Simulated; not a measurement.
KRb3: single-point calculation

KRb3 (Pm-3m, 4 atoms in the cell), computed with DFT r2SCAN, scalar-relativistic, plane waves, PAW, no spin polarisation.

The structure derives from a Materials Project entry. Figures and captions count atoms from 1; the log counts them from 0 in places.

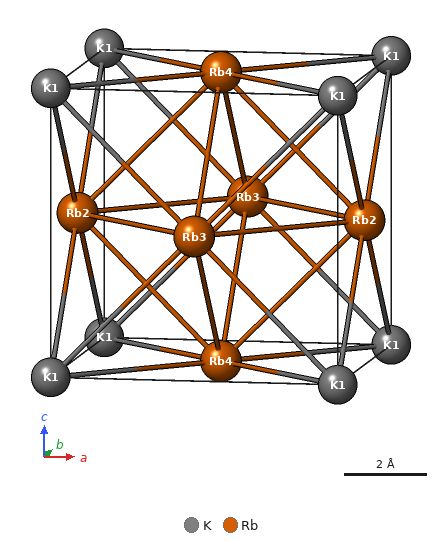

**Figure 1.** The input geometry (ball-and-stick view of the cell of the calculation, seen slightly off an axis; atoms are numbered from 1 in the order of the input).

Input file:
```yaml
crystal:
  lattice:
    - [7.14148508, 0.0, 0.0]
    - [0.0, 7.14148508, 0.0]
    - [0.0, 0.0, 7.14148508]
  atoms:
    - { symbol: K, position: [0.0, 0.0, 0.0] }
    - { symbol: Rb, position: [0.0, 0.5, 0.5] }
    - { symbol: Rb, position: [0.5, 0.0, 0.5] }
    - { symbol: Rb, position: [0.5, 0.5, 0.0] }
basis:
  ecutwfc: 500
  fft_grid_basis: typed
kpoints:
  mp_grid: { grid: [6, 6, 6] }
hamiltonian:
  xc: r2scan
  pseudopotentials: { kind: paw }
scf:
  occupations: { method: gaussian, width: 0.05 }
output:
  forces: true
  stress: true
  eigenvalues: true
  bader: true
  write_density: true
  volumetric_format: npy
```

Machine: 1 thread of Arm Neoverse N1, 98 GiB of memory available, shared host.

Launched with:
```bash
dft run input.yaml --threads 1 --pin off --max-ram 2560MiB --backend cpu --events-out ev --progress --plain --runs-dir out
```

Output:
```
Engine: dft, aarch64-unknown-linux-gnu
Pseudopotentials: kind: paw
Pseudopotential: K, paw, valence charge 9, recommended cutoff 500 eV (meta_gga), K.paw
Pseudopotential: Rb, paw, valence charge 9, recommended cutoff 500 eV (meta_gga), Rb.paw
Functional definition: r2SCAN
  parameter k0 = 0.174
  parameter k1 = 0.065
  parameter a1 = 4.9479
  exchange = r2scan_x(k0 = k0, k1 = k1, a1 = a1)
  correlation = r2scan_c
Crystal: 4 atoms, lattice volume = 364.222 Å³
Basis set: ecut = 500 eV, 9171 PW (Γ), exchange–correlation on 216×216×216 points (64 copies of the dense FFT grid, shifted against one another)
Bands: 22, of which v1, the nominal top of the filled ones, is band 18 counted from 1 (17 counted from 0)
Symmetry: 48 space group operations
Space group: Pm-3m (ITA 221), of the structure as read, at distance tolerance 7.1e-5 Å
k-points: 20 of 216
Non-local potential: K, projectors of the file, l = 0: 3, l = 1: 2, l = 2: 2
Non-local potential: Rb, projectors of the file, l = 0: 3, l = 1: 2, l = 2: 2
PAW form: soft (Blöchl's): semilocal exchange-correlation on the pseudo side does not see the compensation charge
PAW frozen core: K, regenerated for the run's functional (the file was generated under x = pbe(κ = 0.804, μ = 0.2195149727645171), c = pbe(β = 0.06672455060314922))
PAW frozen core: Rb, regenerated for the run's functional (the file was generated under x = pbe(κ = 0.804, μ = 0.2195149727645171), c = pbe(β = 0.06672455060314922))
PAW one-centre angular grid: K, 302 points (default); XC on 160 Gauss nodes
PAW one-centre angular grid: Rb, 302 points (default); XC on 160 Gauss nodes
Initial density: superposition of atomic densities (neutral atoms: chi_scale 0, normalization atom), corrected by the library's trained network
Initial wavefunctions: pseudopotential atomic-orbital guess
Functional: x = r2scan, c = r2scan; τ floored in thin density (d = 2e-4 eV/Å³)
SCF iter   1: F=—  HF=-11376.451048 eV  |F-HF|=—  |Δ(HF+E_count)|=         —  Δρ=2.29e-3  dr2=7.35e-3  dr2_τ=2.07e-3  ethr=1.77e-3  ⟨swp⟩=6.5  Hψ=2141  notcnv=0
preconditioner: auto → Resta (q_TF=auto, 1.855 Å⁻¹)  ε∞=5.9  [insulator: Δε(μ)=0.082 eV  Ē_g=1.761 eV  σ=0.050 eV  W_gap=0.72  n_scr=32 (ndim 8)  ℏωp=3.9 eV  f_vac=0.000  D(μ)=4.51/eV (n_scr^D=18)  ε∞_Penn≈5.9]
SCF iter   2: F=—  HF=-11376.458876 eV  |F-HF|=—  |Δ(HF+E_count)|=   7.83e-3  Δρ=1.33e-3  dr2=2.59e-3  dr2_τ=2.65e-4  ethr=2.04e-5  ⟨swp⟩=2.0  Hψ=1017  notcnv=0  defer=4
SCF iter   3: F=—  HF=-11376.463847 eV  |F-HF|=—  |Δ(HF+E_count)|=   4.97e-3  Δρ=1.43e-4  dr2=1.42e-4  dr2_τ=9.97e-6  ethr=7.19e-6  ⟨swp⟩=2.0  Hψ=792  notcnv=0  defer=4
SCF iter   4: F=—  HF=-11376.463883 eV  |F-HF|=—  |Δ(HF+E_count)|=   3.64e-5  Δρ=5.05e-5  dr2=2.21e-5  dr2_τ=2.22e-6  ethr=3.95e-7  ⟨swp⟩=3.0  Hψ=777  notcnv=0  defer=4
SCF iter   5: F=—  HF=-11376.464071 eV  |F-HF|=—  |Δ(HF+E_count)|=   1.87e-4  Δρ=1.86e-5  dr2=2.75e-6  dr2_τ=2.68e-7  ethr=6.14e-8  ⟨swp⟩=3.0  Hψ=718  notcnv=0  defer=4
SCF iter   6: F=—  HF=-11376.464068 eV  |F-HF|=—  |Δ(HF+E_count)|=   2.21e-6  Δρ=4.26e-6  dr2=1.09e-7  dr2_τ=6.06e-9  ethr=7.65e-9  ⟨swp⟩=2.4  Hψ=661  notcnv=0  defer=4
SCF iter   7: F=-11376.464068 eV  HF=-11376.464068 eV  |F-HF|=5.09e-10  |Δ(HF+E_count)|=   9.21e-8  Δρ=1.32e-6  dr2=7.55e-9  dr2_τ=8.29e-10  ethr=2.78e-10  ⟨swp⟩=7.7  Hψ=2067  notcnv=0
SCF 1 converged in 7 iterations: F = -11376.464068 eV  dr2 = 7.55e-9
  greatest PAW one-centre occupation: 0.990 electrons in one spin orbital (limit 2), on the K atom at site 0 (counted from 0), in its partial waves of l = 0
```

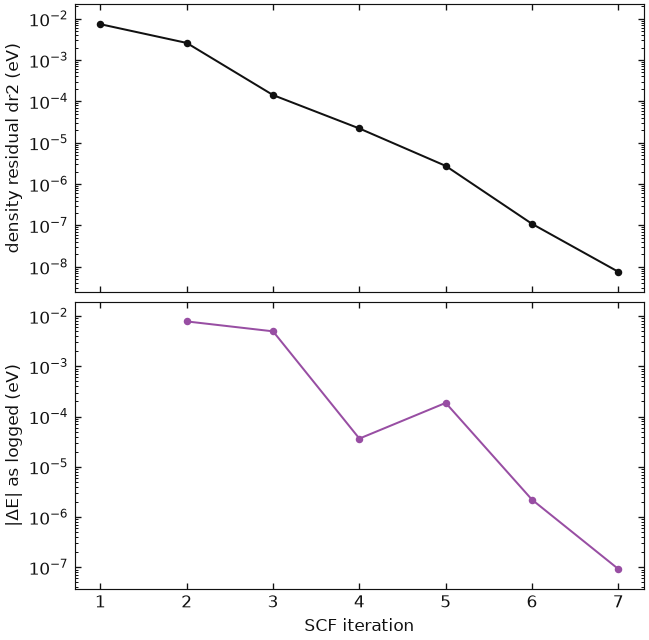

**Figure 2.** Convergence of the self-consistent field: density residual dr2 and size of the energy change against the SCF iteration. The residual falls at every step.

```
SCF converged after 7 iterations
Free energy (F): -11376.464068 eV
Harris-Foulkes:  -11376.464068 eV  (|F-HF|=5.09e-10)
Internal energy: -11376.458369 eV  (E = F + TS)
E sigma→0 (E₀):  -11376.461219 eV
Entropy (-TS):   -0.005699 eV (-1.425 meV/atom)
Fermi energy:    1.713948 eV
--- Per-component energies (eV) ---
  E_band       = -531.595486
  E_kinetic    = 825.854381
  E_local      = -2925.610761  (includes V_loc(G=0)·N_el)
  E_nonlocal   = 530.211174
  E_hartree    = 884.849944
  E_xc         = -501.157450
  E_vxc        = -630.115360  (∫ρ·V_xc dr)
  E_paw        = -8692.338600  (= ΣΔE_a)
  E_vpaw       = -137.708308  (= ΣTr[D̂ρ^β])
  E_aug_tail   = -0.000003  (compensation charges beyond the density's cutoff)
  E_vtau       = 36.075516  (kinetic-family band-sum trace: ∫τ·v_τ [+ j·A + Jᵃ·Aᵃ] dr)
  E_ewald      = -1497.630088
  E_core_change = -0.636967  (= ΣΔE_core)
  E_smearing   = -0.005699  (= −TS)
  E_closure    = 0.000000  (closes the sum)
  Σ components = -11376.464068   (vs F -11376.464068, Δ=0.00e0)
--- Forces (eV/Å), atoms counted from 1 ---
  atom   1  K     -0.00000000     0.00000000     0.00000000
  atom   2  Rb     0.00000000     0.00000000     0.00000000
  atom   3  Rb    -0.00000000    -0.00000000     0.00000000
  atom   4  Rb     0.00000000    -0.00000000     0.00000000
  max |Σ_I F_I| component: 3.29e-31 eV/Å
--- Stress (GPa, compression-positive) ---
       -0.017514       0.000000       0.000000
       -0.000000      -0.017514      -0.000000
        0.000000      -0.000000      -0.017514
  P = ⅓ Tr σ = -0.0175 GPa (-0.175 kbar)
--- Band table (eV; the first three rows and the last of 20) ---
  k-point 0: bands = ["-31.9469", "-28.3524", "-28.3483", "-28.3483", "-14.6471", "-14.6471", "-14.6471", "-11.9038", "-11.9038", "-11.9038", "-11.8584", "-11.8584", "-11.8584", "-11.8399", "-11.8399", "-11.8399", "-0.3224", "2.4010", "2.6145", "2.6145", "3.1185", "3.1185"]
  k-point 1: bands = ["-31.9469", "-28.3522", "-28.3486", "-28.3483", "-14.6472", "-14.6471", "-14.6471", "-11.9014", "-11.9014", "-11.8999", "-11.8592", "-11.8592", "-11.8586", "-11.8445", "-11.8415", "-11.8415", "-0.2156", "1.9757", "2.5591", "2.7126", "3.1449", "3.1449"]
  k-point 2: bands = ["-31.9469", "-28.3515", "-28.3492", "-28.3483", "-14.6472", "-14.6471", "-14.6471", "-11.8959", "-11.8959", "-11.8891", "-11.8617", "-11.8617", "-11.8591", "-11.8568", "-11.8446", "-11.8446", "0.0978", "1.2452", "2.7728", "2.9618", "3.2203", "3.2203"]
  k-point 19: bands = ["-31.9469", "-28.3497", "-28.3497", "-28.3497", "-14.6474", "-14.6474", "-14.6474", "-11.9314", "-11.8922", "-11.8922", "-11.8922", "-11.8477", "-11.8477", "-11.8368", "-11.8368", "-11.8368", "1.8998", "2.1097", "2.1097", "2.1097", "2.2702", "2.2702"]
--- Bader charges: 4 sites ---
  site symbol  charge [e]  shift [e]
     0      K     -0.6620     0.0000
     1     Rb      0.2207     0.0000
     2     Rb      0.2207     0.0000
     3     Rb      0.2207     0.0000
  estimated error of the sums over rays = 1.2e-4 e
```

Summary:

```csv
quantity,value
outcome,converged
space group (tolerance 0.01 Å),Pm-3m (221)
electrons treated,36
free energy,−11376.4641 eV
Fermi energy,1.714 eV
gap on the k-point mesh,none (metallic)
pressure,−0.02 GPa
largest force (length of the vector),under 0.001 eV/Å
wall time,67 s
peak memory,1.2 GiB
```
